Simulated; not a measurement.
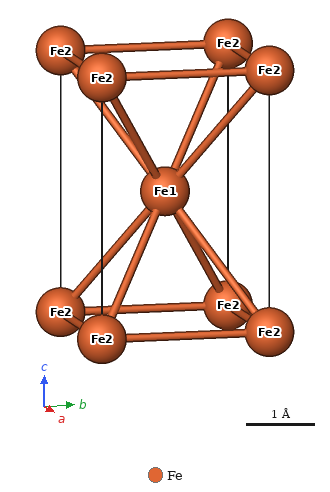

**Figure 1.** The input geometry (ball-and-stick view of the cell of the calculation, seen slightly off an axis; atoms are numbered from 1 in the order of the input). Near neighbours in the crystal (not all of them lie inside the picture): Fe has 12 Fe at 2.57 to 2.69 Å.

Run report: Fe, single-point calculation

System: Fe (Fmmm, 2 atoms in the cell).
Method: DFT, LDA, PAW with the program's default frozen-core files, scalar-relativistic, spin-polarised.

The structure derives from a Materials Project entry. Its volume is 1.20 times that of the source entry. It belongs to a series of runs on one base structure; here: volume scaled by 1.2, start moments a quarter as large, PAW files. Figures and captions count atoms from 1; the log counts them from 0 in places.

**Input**
```yaml
crystal:
  lattice:
    - [1.8065996589, -1.8343991156, 0.0]
    - [1.8065996589, 1.8343991156, 0.0]
    - [0.0, 0.0, 3.9421479461]
  atoms:
    - { symbol: Fe, position: [0.5, 0.5, 0.5], spin: -0.75 }
    - { symbol: Fe, position: [0.0, 0.0, 0.0], spin: 0.75 }
magnetization:
  spin_polarized: true
kpoints:
  mp_grid: { grid: [13, 13, 9] }
scf:
  occupations: { method: fermi_dirac, width: 0.08 }
hamiltonian:
  xc: lda
  pseudopotentials: { kind: paw }
output:
  forces: true
  stress: true
  eigenvalues: true
  write_density: true
  write_potential: true
  elf: true
  volumetric_format: npy
```

Run as:
```bash
dft run input.yaml --threads 1 --pin off --max-ram 3072MiB --backend cpu --events-out ev --progress --plain --runs-dir out
```

**The program's output**
```
Engine: dft, aarch64-unknown-linux-gnu
Pseudopotentials: kind: paw
Pseudopotential: Fe, paw, valence charge 16, recommended cutoff 420 eV (normal), Fe.paw
Functional definition: SPW92
  exchange = slater_x
  correlation = pw_c
Crystal: 2 atoms, lattice volume = 26.129 Å³
Basis set: ecut = 420 eV, 501 PW (Γ)
Bands: 21, of which v1, the nominal top of the filled ones, is band 16 counted from 1 (15 counted from 0)
Symmetry: 8 space group operations
Space group: Cmmm (ITA 65), of the structure as read, at distance tolerance 3.0e-5 Å
Magnetic group: BNS 65.490 (UNI 588), of the structure as read, at distance tolerance 3.0e-5 Å
k-points: 245 of 1521
Non-local potential: Fe, projectors of the file, l = 0: 3, l = 1: 2, l = 2: 3, l = 3: 1
PAW form: soft (Blöchl's): semilocal exchange-correlation on the pseudo side does not see the compensation charge
PAW frozen core: Fe, regenerated for the run's functional, and the local potential with it (the file was generated under x = pbe(κ = 0.804, μ = 0.2195149727645171), c = pbe(β = 0.06672455060314922))
PAW one-centre angular grid: Fe, 590 points (default); XC on 64 Gauss nodes
Initial density: superposition of atomic densities (chi_scale 0.1, normalization cell)
Starting moments: Σ|m| = 1.5 μB on 2 of 2 sites
Starting magnetic order: antiferromagnet; a translation exchanges its spin sublattices: spin-degenerate at every k-point
Initial wavefunctions: pseudopotential atomic-orbital guess
Functional: x = slater, c = lda
the translation (0.5, 0.5, 0.5) carries every atom to within crystal.symmetry.tolerance of an atom of its element with the starting moment reversed, but both spin channels are solved: the dense FFT box has an odd point count along it
SCF iter   1: F=—  HF=-8839.559651 eV  |F-HF|=—  |Δ(HF+E_count)|=         —  Δρ=1.21e-1 (↑1.21e-1 ↓1.21e-1)  dr2=2.71e0  dr2_m=2.55e0  M=-0.000 μB ∫|m|=3.269 μB  β_m=0.30  ethr=3.10e-3  ⟨swp⟩=3.5  Hψ=37248  notcnv=0
Mixer restart at iter 1: flushing history
preconditioner: auto → none  [metal: Δε(μ)=0.002 eV  Ē_g=5.068 eV  σ=0.080 eV  W_gap=0.01  n_scr=6 (ndim 8)  ℏωp=29.1 eV  f_vac=0.000  D(μ)=2.69/eV (n_scr^D=36)  sad-step TF]
SCF iter   2: F=—  HF=-8838.540643 eV  |F-HF|=—  |Δ(HF+E_count)|=    1.02e0  Δρ=1.05e-1 (↑1.05e-1 ↓1.05e-1)  dr2=2.58e-1  dr2_m=2.56e0  M=0.000 μB ∫|m|=3.779 μB  β_m=0.65  ethr=3.10e-3  ⟨swp⟩=2.5  Hψ=20898  notcnv=0
SCF iter   3: F=—  HF=-8838.815873 eV  |F-HF|=—  |Δ(HF+E_count)|=   2.75e-1  Δρ=4.25e-2 (↑4.25e-2 ↓4.25e-2)  dr2=7.72e-3  dr2_m=4.29e-1  M=0.000 μB ∫|m|=4.123 μB  β_m=0.82  ethr=8.07e-4  ⟨swp⟩=3.0  Hψ=17491  notcnv=0
SCF iter   4: F=—  HF=-8838.973778 eV  |F-HF|=—  |Δ(HF+E_count)|=   1.58e-1  Δρ=1.22e-2 (↑1.21e-2 ↓1.22e-2)  dr2=5.23e-2  dr2_m=1.71e-2  M=0.000 μB ∫|m|=4.391 μB  β_m=0.91  ethr=2.41e-5  ⟨swp⟩=2.0  Hψ=23908  notcnv=0
SCF iter   5: F=—  HF=-8838.961861 eV  |F-HF|=—  |Δ(HF+E_count)|=   1.19e-2  Δρ=2.85e-3 (↑2.71e-3 ↓2.85e-3)  dr2=4.03e-3  dr2_m=4.02e-4  M=0.000 μB ∫|m|=4.315 μB  β_m=0.81  ethr=2.41e-5  ⟨swp⟩=2.0  Hψ=21117  notcnv=0
SCF iter   6: F=—  HF=-8838.961100 eV  |F-HF|=—  |Δ(HF+E_count)|=   7.61e-4  Δρ=9.17e-4 (↑9.17e-4 ↓5.53e-4)  dr2=4.06e-4  dr2_m=1.86e-5  M=-0.000 μB ∫|m|=4.330 μB  β_m=0.67  ethr=1.26e-5  ⟨swp⟩=1.8  Hψ=13622  notcnv=0
SCF iter   7: F=—  HF=-8838.961060 eV  |F-HF|=—  |Δ(HF+E_count)|=   3.99e-5  Δρ=4.81e-4 (↑2.95e-4 ↓4.81e-4)  dr2=1.38e-4  dr2_m=3.43e-6  M=0.001 μB ∫|m|=4.333 μB  β_m=0.51  ethr=1.27e-6  ⟨swp⟩=2.1  Hψ=13493  notcnv=0
SCF iter   8: F=—  HF=-8838.961061 eV  |F-HF|=—  |Δ(HF+E_count)|=   9.00e-7  Δρ=8.87e-5 (↑8.87e-5 ↓7.33e-5)  dr2=5.37e-6  dr2_m=2.81e-7  M=0.000 μB ∫|m|=4.335 μB  β_m=0.76  ethr=4.32e-7  ⟨swp⟩=2.0  Hψ=12035  notcnv=0
SCF iter   9: F=—  HF=-8838.961063 eV  |F-HF|=—  |Δ(HF+E_count)|=   2.16e-6  Δρ=2.42e-5 (↑2.29e-5 ↓2.42e-5)  dr2=5.81e-7  dr2_m=9.63e-9  M=-0.000 μB ∫|m|=4.335 μB  β_m=0.72  ethr=1.68e-8  ⟨swp⟩=2.0  Hψ=13636  notcnv=0
SCF iter  10: F=—  HF=-8838.961063 eV  |F-HF|=—  |Δ(HF+E_count)|=   1.94e-7  Δρ=1.18e-5 (↑1.02e-5 ↓1.18e-5)  dr2=1.12e-7  dr2_m=3.18e-9  M=-0.000 μB ∫|m|=4.335 μB  β_m=0.86  ethr=1.82e-9  ⟨swp⟩=1.5  Hψ=11212  notcnv=0
SCF iter  11: F=—  HF=-8838.961063 eV  |F-HF|=—  |Δ(HF+E_count)|=   4.29e-8  Δρ=3.27e-6 (↑1.51e-6 ↓3.27e-6)  dr2=4.84e-9  dr2_m=3.89e-10  M=-0.000 μB ∫|m|=4.336 μB  β_m=0.78  ethr=3.49e-10  ⟨swp⟩=2.0  Hψ=12654  notcnv=0
SCF iter  12: F=-8838.961063 eV  HF=-8838.961063 eV  |F-HF|=4.93e-9  |Δ(HF+E_count)|=   3.37e-9  Δρ=2.30e-6 (↑2.25e-6 ↓2.30e-6)  dr2=5.12e-9  dr2_m=1.95e-10  M=-0.000 μB ∫|m|=4.336 μB  ethr=1.51e-11  ⟨swp⟩=5.0  Hψ=54888  notcnv=0
SCF 1 converged in 12 iterations: F = -8838.961063 eV  dr2 = 5.12e-9
  greatest PAW one-centre occupation: 1.002 electrons in one spin orbital (limit 2), on the Fe atom at site 1 (counted from 0), in its partial waves of l = 1
```

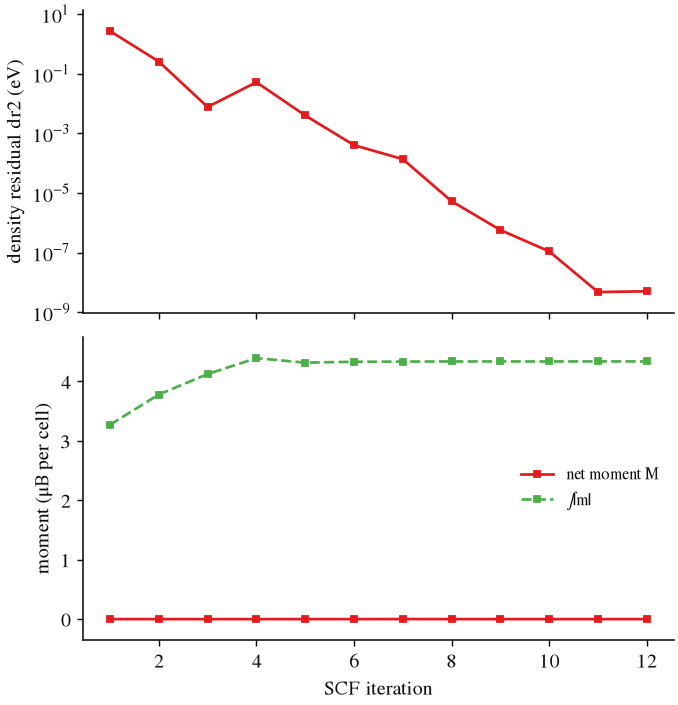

**Figure 2.** Convergence of the self-consistent field: density residual dr2 and magnetic moment against the SCF iteration. The residual comes down, with one marked jump up, by a factor of about 7, at step 4. The net moment stays at 0.0 μB per cell.

```
WARN: an SCF from ferromagnetic starting moments (2.10, 2.10 Bohr magnetons, atom by atom) was not made, by what the run has read of turns of its moments that order reads lower: the deck asks for what bars it, or types moments that do (magnetization.spin_polarized, in the input reference, names some of the keys), or the run goes by scf.lower_state_search: light, the default, which as a rule tries one only behind a close that has lost an order of both signs, or on which an open d or half-filled 4f shell of a PAW file has lost a moment that was set nearer to Hund's than to what is left; or, under a Hubbard U, one that names an f shell that the input leaves bare beside given moments, or a larger moment for a shell of low spin that is given one. standard, with a start from the atoms, tries one behind each close (in a relaxation, ahead of its steps or at their end). To set out from that order, type those moments (crystal.atoms[].spin; where shells were raised to Hund's moment, beside crystal.symmetry.detect: false) under scf.lower_state_search: light. The bands of the close that named these starting moments, or of the one ahead of a search that led to it (under cold or Methfessel-Paxton smearing those of the Gaussian ahead of it) read a cost of -24.04 meV for the turn to them, carried on from a small turn (-24.04 by the pairs of d shells alone)
SCF converged after 12 iterations
Magnetization: -0.0000 μB (16.0000 up, 16.0000 down)
Absolute magnetization: 4.3355 μB (∫|ρ↑−ρ↓|, with the PAW one-centre terms)
Spin contamination: 1.7085 ħ² per cell (⟨S²⟩ above its minimum at these occupations)
Per-site moments (μB) at R_I (Å): [(-2.1001770834233886, 1.062043110608735), (2.1001675035861274, 1.062043110608735)]
Free energy (F): -8838.961063 eV
Harris-Foulkes:  -8838.961063 eV  (|F-HF|=4.93e-9)
Internal energy: -8838.890382 eV  (E = F + TS)
E sigma→0 (E₀):  -8838.925722 eV
Entropy (-TS):   -0.070681 eV (-35.341 meV/atom)
Fermi energy:    15.497757 eV
--- Per-component energies (eV) ---
  E_band       = -518.866716
  E_kinetic    = 693.961565
  E_local      = -4472.258502  (includes V_loc(G=0)·N_el)
  E_nonlocal   = 445.739657
  E_hartree    = 1854.518829
  E_xc         = -231.223856
  E_vxc        = -299.193286  (∫ρ·V_xc dr)
  E_paw        = -2610.442851  (= ΣΔE_a)
  E_vpaw       = -596.155466  (= ΣTr[D̂ρ^β])
  E_aug_tail   = 0.001807  (compensation charges beyond the density's cutoff)
  E_ewald      = -4519.990103
  E_core_change = 0.803071  (= ΣΔE_core)
  E_smearing   = -0.070681  (= −TS)
  E_closure    = 0.000000  (closes the sum)
  Σ components = -8838.961063   (vs F -8838.961063, Δ=0.00e0)
--- Forces (eV/Å), atoms counted from 1 ---
  atom   1  Fe     0.00000000     0.00000000     0.00000000
  atom   2  Fe     0.00000000     0.00000000     0.00000000
  max |Σ_I F_I| component: 0.00e0 eV/Å
--- Stress (GPa, compression-positive) ---
      -37.282658       0.000000       0.000000
        0.000000     -38.052415       0.000000
        0.000000       0.000000     -34.764979
  P = ⅓ Tr σ = -36.7000 GPa (-367.000 kbar)
--- Band table (eV; the first three rows and the last of 490) ---
  k-point 0 ↑: bands = ["-71.9562", "-69.6735", "-38.4343", "-38.2487", "-38.2421", "-36.1854", "-36.0311", "-36.0278", "7.5286", "11.3685", "11.9833", "13.7631", "13.8165", "14.0800", "14.5267", "14.9863", "16.5218", "16.5439", "16.7407", "16.8981", "23.2476"]
  k-point 1 ↑: bands = ["-71.9562", "-69.6735", "-38.4338", "-38.2486", "-38.2421", "-36.1863", "-36.0312", "-36.0279", "7.6593", "11.3618", "12.0106", "13.7913", "13.8410", "14.0437", "14.5296", "14.8728", "16.2804", "16.4694", "16.4859", "16.8941", "24.0110"]
  k-point 2 ↑: bands = ["-71.9561", "-69.6736", "-38.4324", "-38.2484", "-38.2419", "-36.1887", "-36.0315", "-36.0281", "8.0444", "11.2921", "12.0843", "13.8675", "13.9071", "13.9475", "14.4209", "14.5397", "15.5416", "16.3342", "16.3356", "16.8839", "25.8177"]
  k-point 244 ↓: bands = ["-71.9182", "-69.6331", "-38.4013", "-38.4009", "-38.3950", "-36.2022", "-36.1992", "-36.1546", "11.6155", "12.5043", "12.6002", "13.0793", "13.9752", "14.1856", "14.2611", "15.4595", "15.9865", "17.2205", "21.5050", "22.5233", "22.6962"]
```

**File rho_z.tsv**
```
# z_ang	rho[e/angstrom^3]	rho_spin[e/angstrom^3]
# format = dft-planar-average/11
# lattice	1.806599659	-1.834399116	0.000000000
# lattice	1.806599659	1.834399116	0.000000000
# lattice	0.000000000	0.000000000	3.942147946
# sites	2
# site	26	1.806599659	0.000000000	1.971073973
# site	26	0.000000000	0.000000000	0.000000000
0.000000	2.911256e0	4.012348e-1
0.146005	2.574161e0	3.549309e-1
0.292011	1.816783e0	2.505089e-1
0.438016	1.085912e0	1.486404e-1
0.584022	6.054663e-1	7.849981e-2
0.730027	3.699883e-1	3.740278e-2
0.876033	2.896722e-1	1.393205e-2
1.022038	2.789078e-1	-4.575814e-3
1.168044	3.167120e-1	-2.434167e-2
1.314049	4.619867e-1	-5.494345e-2
1.460055	8.113043e-1	-1.093763e-1
1.606060	1.426890e0	-1.963924e-1
1.752066	2.217971e0	-3.059144e-1
1.898071	2.822127e0	-3.890014e-1
2.044077	2.822127e0	-3.890014e-1
2.190082	2.217971e0	-3.059144e-1
2.336088	1.426890e0	-1.963924e-1
2.482093	8.113043e-1	-1.093763e-1
2.628099	4.619867e-1	-5.494345e-2
2.774104	3.167120e-1	-2.434167e-2
2.920110	2.789078e-1	-4.575814e-3
3.066115	2.896722e-1	1.393205e-2
3.212121	3.699883e-1	3.740278e-2
3.358126	6.054663e-1	7.849981e-2
3.504132	1.085912e0	1.486404e-1
3.650137	1.816783e0	2.505089e-1
3.796142	2.574161e0	3.549309e-1
```

**File v_z.tsv**
```
# z_ang	v_es[eV]	v_tot_up[eV]	v_tot_dn[eV]
# format = dft-planar-average/11
# xc	lda
# density_cutoff_ev	1680
# datasets	Fe=:simpson_from_first_knot:soft:shift=-2091163
# lattice	1.806599659	-1.834399116	0.000000000
# lattice	1.806599659	1.834399116	0.000000000
# lattice	0.000000000	0.000000000	3.942147946
# sites	2
# site	26	1.806599659	0.000000000	1.971073973
# site	26	0.000000000	0.000000000	0.000000000
0.000000	4.218027e-1	-1.411350e1	-1.360708e1
0.146005	1.049301e0	-1.328105e1	-1.277015e1
0.292011	2.876471e0	-1.089516e1	-1.037522e1
0.438016	5.703866e0	-7.289042e0	-6.774577e0
0.584022	9.076821e0	-3.070003e0	-2.608098e0
0.730027	1.224435e1	8.563562e-1	1.196929e0
0.876033	1.435002e1	3.489208e0	3.647493e0
1.022038	1.480149e1	4.137912e0	4.084301e0
1.168044	1.347718e1	2.644728e0	2.389267e0
1.314049	1.074142e1	-5.953051e-1	-1.005376e0
1.460055	7.363036e0	-4.709662e0	-5.205695e0
1.606060	4.186181e0	-8.693099e0	-9.214041e0
1.752066	1.820961e0	-1.175133e1	-1.226692e1
1.898071	5.795187e-1	-1.339599e1	-1.390359e1
2.044077	5.795187e-1	-1.339599e1	-1.390359e1
2.190082	1.820961e0	-1.175133e1	-1.226692e1
2.336088	4.186181e0	-8.693099e0	-9.214041e0
2.482093	7.363036e0	-4.709662e0	-5.205695e0
2.628099	1.074142e1	-5.953051e-1	-1.005376e0
2.774104	1.347718e1	2.644728e0	2.389267e0
2.920110	1.480149e1	4.137912e0	4.084301e0
3.066115	1.435002e1	3.489208e0	3.647493e0
3.212121	1.224435e1	8.563562e-1	1.196929e0
3.358126	9.076821e0	-3.070003e0	-2.608098e0
3.504132	5.703866e0	-7.289042e0	-6.774577e0
3.650137	2.876471e0	-1.089516e1	-1.037522e1
3.796142	1.049301e0	-1.328105e1	-1.277015e1
```

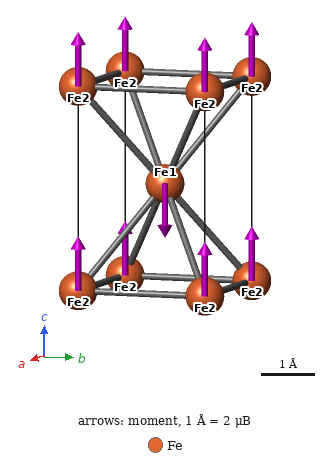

**Figure 3.** Magnetic moments of the sites as pink arrows (ball-and-stick view of the cell of the calculation, seen slightly off an axis; atoms are numbered from 1 in the order of the input); small moments hardly show. The run is collinear, so the axis drawn is arbitrary. Site moments: Fe1 (−2.10 μB); Fe2 (2.10 μB). They are counted near the atoms and needn't add up to the moment of the cell.

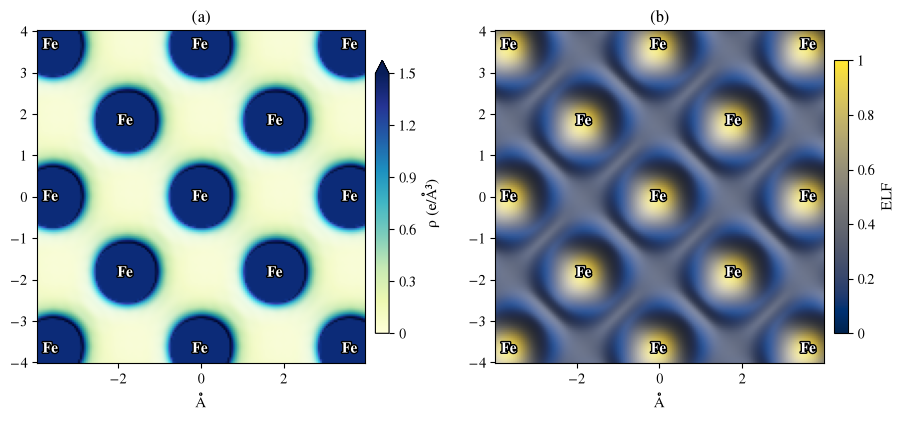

**Figure 4.** (a) valence pseudo-density; (b) electron localisation function on the (001) plane of the conventional cell of the magnetic structure. Atoms in the plane: Fe. Fe–Fe (2.57 Å): ρ is about 0.3 e/Å³ halfway; the ELF is about 0.30 at the midpoint; no localised pair between them. Away from the nuclei the density in this plane falls to 0.15 e/Å³ at its lowest. The strong features right at Fe lie inside the PAW spheres (semicore, d or f shells) and say nothing about bonding. In a PAW calculation such maps are meaningful between the atoms, not at the nuclei.

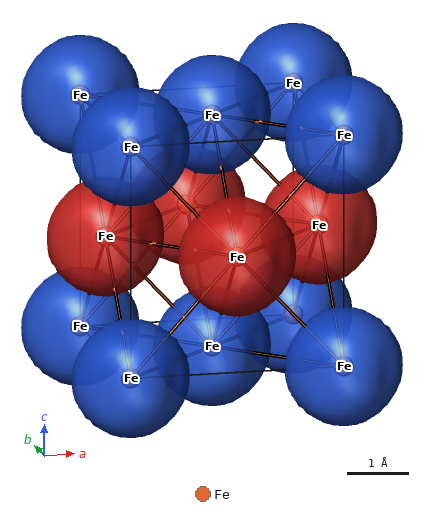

**Figure 5.** Isosurfaces of the spin density at +0.08 (blue) and −0.08 e/Å³ (red), seen slightly off an axis. Sticks mark near contacts. The outline is the cell set on symmetry axes of the magnetic structure. The cell of the calculation (2 atoms) carries 0.0 μB net.

**Results in brief**

| quantity | value |
| --- | --- |
| outcome | converged |
| space group (tolerance 0.01 Å) | Fmmm (69) |
| electrons treated | 32 |
| free energy | −8838.9611 eV |
| Fermi energy | 15.498 eV |
| net moment of the cell | 0.00 μB |
| integrated absolute moment | 4.34 μB |
| pressure | −36.70 GPa |
| largest force (length of the vector) | under 0.001 eV/Å |
| hardware | 1 thread of Arm Neoverse V1, 24 GiB of memory available, shared host |
| wall time | 31 s |
| peak memory | 0.5 GiB |

**Notes**

The electronic state found may not be the lowest one. Warnings of the run: another magnetic order may lie lower. The cell is under a tension of 37 GPa at this level, so it is not at its equilibrium volume.
